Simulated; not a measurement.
# Charge state −1 of K_P in KPF6 (R-3)

How does the lattice of KPF6 (R-3) respond to K_P at charge −1, and which states lie at the filling edge? The model is a cell of 64 host atoms with 1 P taken out and 1 K put in.

Method: plane-wave PAW DFT, PBEsol; relaxation and single points of a defect supercell at fixed charge in a uniform background.

## 1. The starting structure

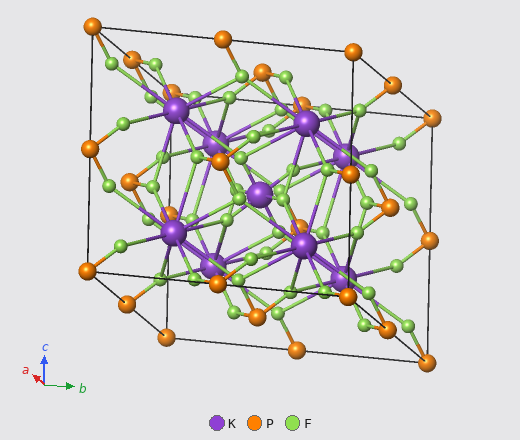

The starting structure, seen from a free direction (potassium purple, phosphorus orange, fluorine green). Bonds to atoms that aren't drawn are left out. Some periodic images of atoms are drawn too.

The cell holds 64 atoms: 9 K, 7 P and 48 F. Its edges and angles: a = 9.665 Å, b = 9.665 Å, c = 9.665 Å, α = 98.2°, β = 98.2°, γ = 98.2°. It derives from KPF6 (space group R-3). Nearest the centre at fractional (0.500, 0.500, 0.500): K58 at 0.00 Å, F14 at 1.63 Å, F37 at 1.63 Å, F23 at 1.63 Å, F43 at 1.63 Å, F52 at 1.63 Å, F32 at 1.63 Å, K1 at 3.54 Å. The cell carries charge −1.

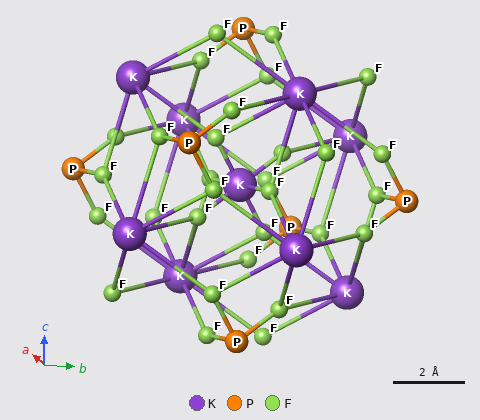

The atoms within 5 Å of the centre.

Known beforehand: the electronic dielectric constant, (1.88, 1.88, 1.92), and the static one, (7.64, 7.64, 5.17), from a response run on this crystal (DFPT, PBEsol) at that run's own cell.

The cell's shortest repeat is 9.7 Å.

The run is spin-polarised, with the moment locked to 1 μB.

## 2. Relaxation, PBEsol

Each atom starts 0.05 Å or so off its site in a random direction: a symmetric start keeps its symmetry, and would miss off-centre moves and Jahn–Teller distortions. Forces are taken at one point at (¼, ¼, ¼). The cell holds 1 electron more than the neutral one, with a uniform background that keeps it neutral on the whole. The electron count is odd, so at least one spin is unpaired; this run locks the moment at 1 μB.

qm1_M1.relax/input.yaml reads:

```yaml
crystal:
  lattice:
    - [7.30588561, 4.21805502, 4.71739138]
    - [-7.30588561, 4.21805502, 4.71739138]
    - [0.0, -8.43611004, 4.71739138]
  atoms:
    - { symbol: K, position: [0.25, 0.25, 0.25] }
    - { symbol: P, position: [0.0, 0.0, 0.0] }
    - { symbol: F, position: [0.12449753, 0.46251539, 0.1134199] }
    - { symbol: F, position: [0.1134199, 0.12449753, 0.46251539] }
    - { symbol: F, position: [0.03748461, 0.3865801, 0.37550247] }
    - { symbol: F, position: [0.3865801, 0.37550247, 0.03748461] }
    - { symbol: F, position: [0.37550247, 0.03748461, 0.3865801] }
    - { symbol: F, position: [0.46251539, 0.1134199, 0.12449753] }
    - { symbol: K, position: [0.25, 0.25, 0.75] }
    - { symbol: P, position: [0.0, 0.0, 0.5] }
    - { symbol: F, position: [0.12449753, 0.46251539, 0.6134199] }
    - { symbol: F, position: [0.1134199, 0.12449753, 0.96251539] }
    - { symbol: F, position: [0.03748461, 0.3865801, 0.87550247] }
    - { symbol: F, position: [0.3865801, 0.37550247, 0.53748461] }
    - { symbol: F, position: [0.37550247, 0.03748461, 0.8865801] }
    - { symbol: F, position: [0.46251539, 0.1134199, 0.62449753] }
    - { symbol: K, position: [0.25, 0.75, 0.25] }
    - { symbol: P, position: [0.0, 0.5, 0.0] }
    - { symbol: F, position: [0.12449753, 0.96251539, 0.1134199] }
    - { symbol: F, position: [0.1134199, 0.62449753, 0.46251539] }
    - { symbol: F, position: [0.03748461, 0.8865801, 0.37550247] }
    - { symbol: F, position: [0.3865801, 0.87550247, 0.03748461] }
    - { symbol: F, position: [0.37550247, 0.53748461, 0.3865801] }
    - { symbol: F, position: [0.46251539, 0.6134199, 0.12449753] }
    - { symbol: K, position: [0.25, 0.75, 0.75] }
    - { symbol: P, position: [0.0, 0.5, 0.5] }
    - { symbol: F, position: [0.12449753, 0.96251539, 0.6134199] }
    - { symbol: F, position: [0.1134199, 0.62449753, 0.96251539] }
    - { symbol: F, position: [0.03748461, 0.8865801, 0.87550247] }
    - { symbol: F, position: [0.3865801, 0.87550247, 0.53748461] }
    - { symbol: F, position: [0.37550247, 0.53748461, 0.8865801] }
    - { symbol: F, position: [0.46251539, 0.6134199, 0.62449753] }
    - { symbol: K, position: [0.75, 0.25, 0.25] }
    - { symbol: P, position: [0.5, 0.0, 0.0] }
    - { symbol: F, position: [0.62449753, 0.46251539, 0.1134199] }
    - { symbol: F, position: [0.6134199, 0.12449753, 0.46251539] }
    - { symbol: F, position: [0.53748461, 0.3865801, 0.37550247] }
    - { symbol: F, position: [0.8865801, 0.37550247, 0.03748461] }
    - { symbol: F, position: [0.87550247, 0.03748461, 0.3865801] }
    - { symbol: F, position: [0.96251539, 0.1134199, 0.12449753] }
    - { symbol: K, position: [0.75, 0.25, 0.75] }
    - { symbol: P, position: [0.5, 0.0, 0.5] }
    - { symbol: F, position: [0.62449753, 0.46251539, 0.6134199] }
    - { symbol: F, position: [0.6134199, 0.12449753, 0.96251539] }
    - { symbol: F, position: [0.53748461, 0.3865801, 0.87550247] }
    - { symbol: F, position: [0.8865801, 0.37550247, 0.53748461] }
    - { symbol: F, position: [0.87550247, 0.03748461, 0.8865801] }
    - { symbol: F, position: [0.96251539, 0.1134199, 0.62449753] }
    - { symbol: K, position: [0.75, 0.75, 0.25] }
    - { symbol: P, position: [0.5, 0.5, 0.0] }
    - { symbol: F, position: [0.62449753, 0.96251539, 0.1134199] }
    - { symbol: F, position: [0.6134199, 0.62449753, 0.46251539] }
    - { symbol: F, position: [0.53748461, 0.8865801, 0.37550247] }
    - { symbol: F, position: [0.8865801, 0.87550247, 0.03748461] }
    - { symbol: F, position: [0.87550247, 0.53748461, 0.3865801] }
    - { symbol: F, position: [0.96251539, 0.6134199, 0.12449753] }
    - { symbol: K, position: [0.75, 0.75, 0.75] }
    - { symbol: K, position: [0.5, 0.5, 0.5] }
    - { symbol: F, position: [0.62449753, 0.96251539, 0.6134199] }
    - { symbol: F, position: [0.6134199, 0.62449753, 0.96251539] }
    - { symbol: F, position: [0.53748461, 0.8865801, 0.87550247] }
    - { symbol: F, position: [0.8865801, 0.87550247, 0.53748461] }
    - { symbol: F, position: [0.87550247, 0.53748461, 0.8865801] }
    - { symbol: F, position: [0.96251539, 0.6134199, 0.62449753] }
  host:
    repeats: [2, 2, 2]
    atoms:
      - { symbol: K, position: [0.5, 0.5, 0.5] }
      - { symbol: P, position: [0.0, 0.0, 0.0] }
      # ... 6 more atoms of the perfect host
total_charge: -1
basis:
  ecutwfc: 420
  xc_grid: 2
hamiltonian:
  xc: pbesol
kpoints:
  mp_grid: { grid: [1, 1, 1], shift: [0.25, 0.25, 0.25] }
magnetization:
  spin_polarized: true
  initial_magnetization: 1
  spin_locking: { lock_magnetization: hard }
scf:
  occupations: { method: fixed }
  max_iter: 60
output:
  forces: true
  charged_corrections:
    epsilon: [1.88, 1.88, 1.92]
    static_epsilon: [7.64, 7.64, 5.17]
    defect_position: [0.5, 0.5, 0.5]
relax:
  f_tol: 0.02
  max_steps: 80
  random_displacement: { amplitude: 0.05, seed: 6587 }
checkpoint:
  write: "../qm1_M1.relax.run"
  compress: false
  write_wavefunctions: true
  write_every: 100000
```

Command:

```bash
$ dft run input.yaml --threads 4 --pin off --max-ram 7536MiB --backend cpu --events-out ev --progress --plain --runs-dir out
```

Numbers of over 12 decimals in the logs are rounded to 6 here.

The log of the run:

```text
[... repeated set-up lines and file paths are left out, and long positions are rounded to six places ...]
Engine: dft, aarch64-unknown-linux-gnu
Pseudopotentials: kind: paw
Pseudopotential: K, paw, valence charge 9, recommended cutoff 420 eV (normal), K.paw
Pseudopotential: P, paw, valence charge 5, recommended cutoff 420 eV (normal), P.paw
Pseudopotential: F, paw, valence charge 7, recommended cutoff 420 eV (normal), F.paw
Functional definition: PBEsol
  exchange = pbesol_x
  correlation = pbesol_c
Crystal: 64 atoms, lattice volume = 872.245 Å³
Basis set: ecut = 420 eV, 17013 PW (Γ), exchange–correlation on 144×144×144 points (8 copies of the dense FFT grid, shifted against one another)
Bands: 291, of which v1, the nominal top of the filled ones, is band 227 counted from 1 (226 counted from 0)
Symmetry: 1 space group operations
k-points: 1
Non-local potential: K, projectors of the file, l = 0: 3, l = 1: 2, l = 2: 2
Non-local potential: P, projectors of the file, l = 0: 2, l = 1: 2, l = 2: 2
Non-local potential: F, projectors of the file, l = 0: 2, l = 1: 2, l = 2: 1
PAW form: soft (Blöchl's): semilocal exchange-correlation on the pseudo side does not see the compensation charge
PAW frozen core: K, regenerated for the run's functional, and the local potential with it (the file was generated under x = pbe(κ = 0.804, μ = 0.219515), c = pbe(β = 0.066725))
PAW frozen core: P, regenerated for the run's functional, and the local potential with it (the file was generated under x = pbe(κ = 0.804, μ = 0.219515), c = pbe(β = 0.066725))
PAW frozen core: F, regenerated for the run's functional, and the local potential with it (the file was generated under x = pbe(κ = 0.804, μ = 0.219515), c = pbe(β = 0.066725))
PAW one-centre angular grid: K, 110 points (default); XC on 64 Gauss nodes
PAW one-centre angular grid: P, 110 points (default); XC on 64 Gauss nodes
PAW one-centre angular grid: F, 110 points (default); XC on 64 Gauss nodes
Initial density: superposition of atomic densities (chi_scale 0.1, normalization cell, long waves kept (reshape's long-wave potential 0.28 eV rms))
Starting moments: Σ|m| = 1 μB on 64 of 64 sites
Initial wavefunctions: pseudopotential atomic-orbital guess
Functional: x = pbesol(κ = 0.804, μ = 0.123457), c = pbesol(β = 0.046)
SCF iter   1: F=—  HF=-57295.474906 eV  |F-HF|=—  |Δ(HF+E_count)|=         —  Δρ=4.78e-2 (↑4.50e-2 ↓4.78e-2)  dr2=1.64e2  dr2_m=2.49e-1  M=1.000 μB ∫|m|=1.061 μB  β_m=0.30  ethr=3.10e-3  ⟨swp⟩=9.5  Hψ=2384  notcnv=0  defer=124
preconditioner: auto → Resta (q_TF=auto, 2.446 Å⁻¹)  ε∞=3.3  [insulator: Δε(μ)=0.059 eV  Ē_g=17.297 eV  n_scr=212 (ndim 8)  ℏωp=26.2 eV  f_vac=0.069  ε∞_Penn≈3.3]
spin=Collinear: Resta preconditioning applied to the charge; magnetization (m = ρ↑ − ρ↓) channel mixes plain (no charge-response kernel on spin).
SCF iter   2: F=—  HF=-57274.196721 eV  |F-HF|=—  |Δ(HF+E_count)|=    2.13e1  Δρ=3.10e-2 (↑2.77e-2 ↓3.10e-2)  dr2=3.52e1  dr2_m=5.69e-1  M=1.000 μB ∫|m|=1.095 μB  β_m=0.36  ethr=3.10e-3  ⟨swp⟩=5.0  Hψ=1087  notcnv=0  defer=125
SCF iter   3: F=—  HF=-57265.315059 eV  |F-HF|=—  |Δ(HF+E_count)|=    8.88e0  Δρ=2.40e-2 (↑2.40e-2 ↓2.39e-2)  dr2=1.99e1  dr2_m=3.02e-1  M=1.000 μB ∫|m|=1.083 μB  β_m=0.45  ethr=3.10e-3  ⟨swp⟩=4.0  Hψ=1086  notcnv=0  defer=125
SCF iter   4: F=—  HF=-57263.317121 eV  |F-HF|=—  |Δ(HF+E_count)|=    2.00e0  Δρ=2.49e-2 (↑2.47e-2 ↓2.49e-2)  dr2=1.68e1  dr2_m=6.01e-2  M=1.000 μB ∫|m|=1.065 μB  β_m=0.38  ethr=3.10e-3  ⟨swp⟩=4.5  Hψ=1051  notcnv=0  defer=125
SCF iter   5: F=—  HF=-57259.622546 eV  |F-HF|=—  |Δ(HF+E_count)|=    3.69e0  Δρ=1.56e-2 (↑1.55e-2 ↓1.56e-2)  dr2=6.37e0  dr2_m=3.86e-3  M=1.000 μB ∫|m|=1.070 μB  β_m=0.69  ethr=3.10e-3  ⟨swp⟩=3.5  Hψ=808  notcnv=0  defer=124
SCF iter   6: F=—  HF=-57259.681910 eV  |F-HF|=—  |Δ(HF+E_count)|=   5.94e-2  Δρ=1.89e-2 (↑1.89e-2 ↓1.85e-2)  dr2=8.16e0  dr2_m=4.97e-3  M=1.000 μB ∫|m|=1.065 μB  β_m=0.67  ethr=1.41e-3  ⟨swp⟩=4.0  Hψ=1080  notcnv=0  defer=125
SCF iter   7: F=—  HF=-57258.933634 eV  |F-HF|=—  |Δ(HF+E_count)|=   7.48e-1  Δρ=1.57e-2 (↑1.57e-2 ↓1.53e-2)  dr2=5.75e0  dr2_m=5.27e-3  M=1.000 μB ∫|m|=1.071 μB  β_m=0.75  ethr=1.41e-3  ⟨swp⟩=2.5  Hψ=615  notcnv=0  defer=125
SCF iter   8: F=—  HF=-57258.520323 eV  |F-HF|=—  |Δ(HF+E_count)|=   4.13e-1  Δρ=1.16e-2 (↑1.16e-2 ↓1.06e-2)  dr2=2.88e0  dr2_m=2.78e-3  M=1.000 μB ∫|m|=1.109 μB  β_m=0.58  ethr=1.27e-3  ⟨swp⟩=3.0  Hψ=550  notcnv=0  defer=121
SCF iter   9: F=—  HF=-57258.432705 eV  |F-HF|=—  |Δ(HF+E_count)|=   8.76e-2  Δρ=9.36e-3 (↑9.36e-3 ↓6.65e-3)  dr2=1.44e0  dr2_m=2.21e-2  M=1.000 μB ∫|m|=1.222 μB  β_m=0.79  ethr=6.36e-4  ⟨swp⟩=2.0  Hψ=614  notcnv=0  defer=120
SCF iter  10: F=—  HF=-57258.458981 eV  |F-HF|=—  |Δ(HF+E_count)|=   2.63e-2  Δρ=1.18e-2 (↑9.17e-3 ↓1.18e-2)  dr2=5.49e-1  dr2_m=6.07e-1  M=1.000 μB ∫|m|=2.162 μB  β_m=0.58  ethr=3.17e-4  ⟨swp⟩=3.0  Hψ=483  notcnv=0  defer=124
SCF iter  11: F=—  HF=-57258.534095 eV  |F-HF|=—  |Δ(HF+E_count)|=   7.51e-2  Δρ=9.46e-3 (↑8.49e-3 ↓9.46e-3)  dr2=6.53e-2  dr2_m=6.03e-1  M=1.000 μB ∫|m|=2.365 μB  β_m=0.95  ethr=1.21e-4  ⟨swp⟩=2.5  Hψ=846  notcnv=0  defer=123
[...]
relax step   7: F+E_penalty+E_count = -57276.54724516 eV  Δ(F+E_penalty+E_count) = -7.960e-3 eV  max|allowed force component| = 2.411e-2 eV/Å  Δτ_max = 0.0622 Å  (19 SCF iters, accepted)
relax step   8: F+E_penalty+E_count = -57276.54623759 eV  Δ(F+E_penalty+E_count) = +1.008e-3 eV  max|allowed force component| = 4.205e-2 eV/Å  Δτ_max = 0.0378 Å  (19 SCF iters, rejected (line search))
relax step   9: F+E_penalty+E_count = -57276.54899051 eV  Δ(F+E_penalty+E_count) = -1.745e-3 eV  max|allowed force component| = 4.224e-3 eV/Å  Δτ_max = 0.0183 Å  (22 SCF iters, accepted)
relax step  10: F+E_penalty+E_count = -57276.54909522 eV  Δ(F+E_penalty+E_count) = -1.047e-4 eV  max|allowed force component| = 7.395e-3 eV/Å  Δτ_max = 0.0130 Å  (19 SCF iters, accepted)
relax step  11: F+E_penalty+E_count = -57276.54919696 eV  Δ(F+E_penalty+E_count) = -1.017e-4 eV  max|allowed force component| = 3.918e-3 eV/Å  Δτ_max = 0.0052 Å  (14 SCF iters, accepted)
relax step  12: F+E_penalty+E_count = -57276.54924852 eV  Δ(F+E_penalty+E_count) = -5.156e-5 eV  max|allowed force component| = 3.177e-3 eV/Å  Δτ_max = 0.0032 Å  (14 SCF iters, accepted)
[...]
relax step  13: F+E_penalty+E_count = -57276.54932510 eV  Δ(F+E_penalty+E_count) = -7.658e-5 eV  max|allowed force component| = 2.771e-3 eV/Å  Δτ_max = 0.0086 Å  (16 SCF iters, accepted)
NSCF: frozen V_eff on 1 k-points
the band table was solved once a step of the walk had ended and its energy, with any forces and stress, was formed, with the checks that follow a solve (2674 applications of the Hamiltonian). They found nothing against the state; [...]
SCF converged after 16 iterations
Stability checked in part: among states of this total moment the steps that led to this state did not find it unstable. No probe was made; neither looks for a lower state of another moment (fixed_total_moment; see scf.lower_state_search)
Magnetization: 1.0000 μB (227.0000 up, 226.0000 down)
Absolute magnetization: 3.1056 μB (∫|ρ↑−ρ↓|, with the PAW one-centre terms)
Spin contamination: 1.0057 ħ² per cell (⟨S²⟩ above its minimum at these occupations)
Per-site moments (μB) at R_I (Å): [(-0.000482968, 1.088914), (-8.332323440613832e-7, 0.670017), (-0.00684927, 0.664794), [... 61 left out ...]
Free energy (F): -57276.549325 eV
Harris-Foulkes:  -57276.549325 eV  (|F-HF|=2.14e-8)
Internal energy: -57276.549325 eV  (E = F + TS)
E sigma→0 (E₀):  -57276.549325 eV
Fermi energy:    1.126807 (↑ 1.041039, ↓ 1.126807) eV
--- Per-component energies (eV) ---
  E_band       = -3479.819627
  E_kinetic    = 12784.745863
  E_local      = -37646.835388  (includes V_loc(G=0)·N_el)
  E_nonlocal   = 3863.131539
  E_hartree    = 13896.006208
  E_xc         = -5423.319672
  E_vxc        = -6792.924355  (∫ρ·V_xc dr)
  E_paw        = -20031.212480  (= ΣΔE_a)
  E_vpaw       = -3480.048413  (= ΣTr[D̂ρ^β])
  E_aug_tail   = 0.098700  (compensation charges beyond the density's cutoff)
  E_ewald      = -24722.494980
  E_core_change = 3.330886  (= ΣΔE_core)
  E_smearing   = -0.000000  (= −TS)
  E_closure    = 0.000000  (closes the sum)
  E_deformation_potential = -11.035386  (in the stress; not in F)
  Σ components = -57276.549325   (vs F -57276.549325, Δ=0.00e0)
--- Forces (eV/Å), atoms counted from 1 ---
  atom   1  K      0.00032791    -0.00008437    -0.00111466
  atom   2  P      0.00061204     0.00110716    -0.00086395
  [... 11 atoms left out ...]
  atom  14  F      0.00045900     0.00113882     0.00043890
  [... 8 atoms left out ...]
  atom  23  F      0.00092021    -0.00048330     0.00045615
  atom  24  F      0.00099206    -0.00035471    -0.00048454
  [... 7 atoms left out ...]
  atom  32  F     -0.00219628    -0.00232755     0.00227117
  [... 4 atoms left out ...]
  atom  37  F      0.00217953     0.00228846    -0.00224644
  [... 5 atoms left out ...]
  atom  43  F     -0.00075899     0.00052096    -0.00065956
  [... 8 atoms left out ...]
  atom  52  F     -0.00044902    -0.00104928    -0.00030922
  [... 4 atoms left out ...]
  atom  57  K     -0.00036363     0.00027687     0.00083650
  atom  58  K     -0.00011244     0.00000132     0.00035289
  [... 6 atoms left out ...]
  max |Σ_I F_I| component: 1.33e-4 eV/Å
--- Charged-cell corrections in eV (Makov–Payne, q = -1.000 e, ε = [7.640, 7.640, 5.170]) ---
  F (periodic)     = -57276.549325  (uncorrected; the corrections below are reported, never added to it)
  E_corr1          = +0.318792  (monopole, q²α_M/2ε̄L, of the cell on which ε is isotropic)
  F Makov-Payne    = -57276.230533  (F + E_corr1; no measured alignment; for a localised charge, not one spread in a band: unchecked)
  no potential alignment in this run, which stands beside a crystal: run the host's input off dft write-host-input, and read the two finished runs by dft place-levels (neither reads a slab, a wire or a sheet, whose cell leaves a vacuum)
--- Band table (eV) ---
  k-point 0 ↑: bands = ["-25.0303", "-25.0291", "-25.0091", "-25.0077", [... 283 left out ...] "13.6390", "13.6520", "13.7684", "13.7745"]
  k-point 0 ↓: bands = ["-25.0298", "-25.0285", "-25.0095", "-25.0081", [... 283 left out ...] "13.6435", "13.6541", "13.7755", "13.7789"]
--- Relaxed structure (13 steps of the walk, 12 accepted, 0 SCFs on fresh bases) ---
  F+E_penalty+E_count = -57276.54932510 eV   max|allowed force component| = 2.771e-3 eV/Å
  atoms:
    - { symbol: K, position: [0.254570, 0.254345, 0.253475] }
    - { symbol: P, position: [-0.000441, -0.000366, 0.000344] }
    [... 11 atoms left out ...]
    - { symbol: F, position: [0.342667, 0.299495, 0.529954] }
    [... 8 atoms left out ...]
    - { symbol: F, position: [0.300217, 0.531429, 0.342869] }
    - { symbol: F, position: [0.471472, 0.601340, 0.139070] }
    [... 7 atoms left out ...]
    - { symbol: F, position: [0.467846, 0.658047, 0.701550] }
    [... 4 atoms left out ...]
    - { symbol: F, position: [0.531313, 0.341235, 0.299060] }
    [... 5 atoms left out ...]
    - { symbol: F, position: [0.698941, 0.467879, 0.657846] }
    [... 8 atoms left out ...]
    - { symbol: F, position: [0.656356, 0.699762, 0.470701] }
    [... 4 atoms left out ...]
    - { symbol: K, position: [0.744573, 0.744957, 0.747195] }
    - { symbol: K, position: [0.499567, 0.499586, 0.500331] }
    [... 6 atoms left out ...]
```

Elapsed: 8.7 min, on 4 threads of Arm Neoverse V1, shared host; peak memory 2.8 GiB; 34 min of CPU time.

Step by step:

```
step  energy less that of the first step (eV)  largest force component (eV/Å)
   1                                   0.0000                         14.0547
   2                                 -10.1953                          6.7841
   3                                 -15.4438                          2.2955
   4                                 -17.1820                          0.7181
   5                                 -17.6781                          0.1848
   6                                 -17.7736                          0.0525
   7                                 -17.7815                          0.0241
   8                                 -17.7805                          0.0420
   9                                 -17.7833                          0.0042
  10                                 -17.7834                          0.0074
  11                                 -17.7835                          0.0039
  12                                 -17.7835                          0.0032
  13                                 -17.7836                          0.0028
```

Relaxation step 8 was tried and not accepted.

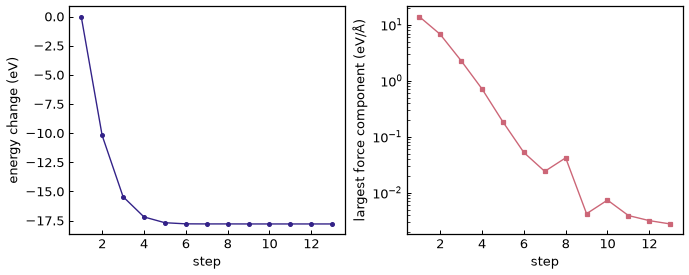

Energy and largest force along the relaxation.

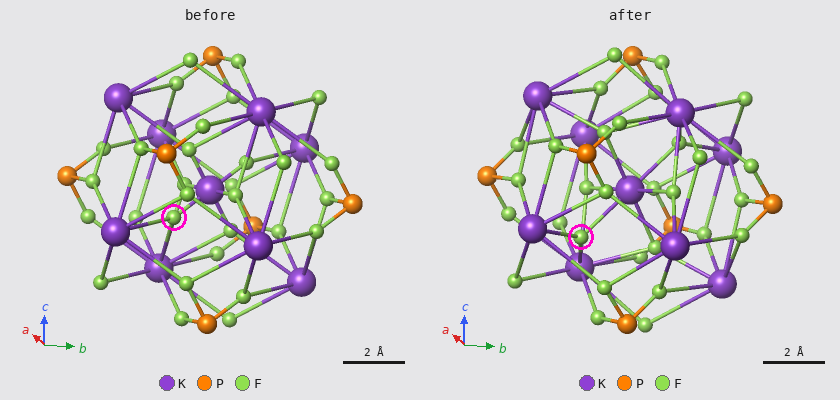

Before and after: the atoms that start within 5 Å of the centre. F37, which moves most, is ringed if it is among them.

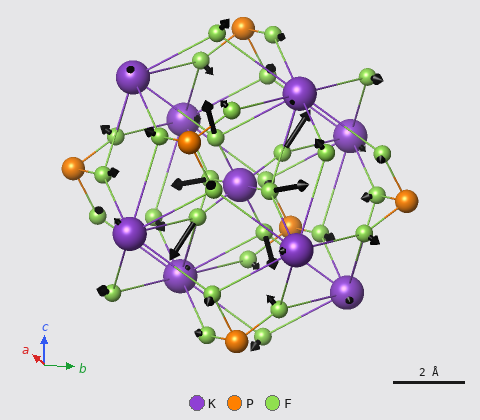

Displacements in the relaxation from the typed sites near the centre, exaggerated, the mean shift taken out; the longest in the cell stands for 0.80 Å.

The atoms that moved most (Å, from the sites as typed, ahead of the random displacement, the mean shift of all atoms taken out):

```
atom      dx      dy      dz  length
 F37   0.287   0.434  -0.601   0.795
 F32  -0.286  -0.433   0.601   0.795
 F14   0.235  -0.436  -0.599   0.777
 F52  -0.236   0.436   0.598   0.777
 F43   0.505  -0.032   0.588   0.776
 F23  -0.505   0.032  -0.588   0.776
  F8   0.075  -0.227  -0.158   0.287
 F61  -0.075   0.227   0.158   0.286
```

The largest force component ends at 0.0028 eV/Å, within the tolerance of 0.02 eV/Å. The energy fell by 17.78 eV, counted from the randomly displaced start.

Neighbours of K58 at the end:

```
atom  distance (Å)
 F14         2.359
 F52         2.360
 F23         2.364
 F43         2.364
 F37         2.382
 F32         2.383
  K1         3.477
 K57         3.478
```

(Continued in part 2 of 2.)

[Logs are printed without paths, hosts, clocks, repeated set-up lines and the standing remarks that a program may print on its own settings, such as how far it seeks lower states.]

[Hosts, paths, dates, database ids (printed as entryN), source tags and the programs' standing remarks are cut or masked in the printed files.]

[A defect's name tells the site on which it was built; relaxed atoms can leave that site.]

[For some hosts the program warned that the k-mesh of the response run may be too coarse for force constants and the static dielectric constant; such warnings are not shown here.]
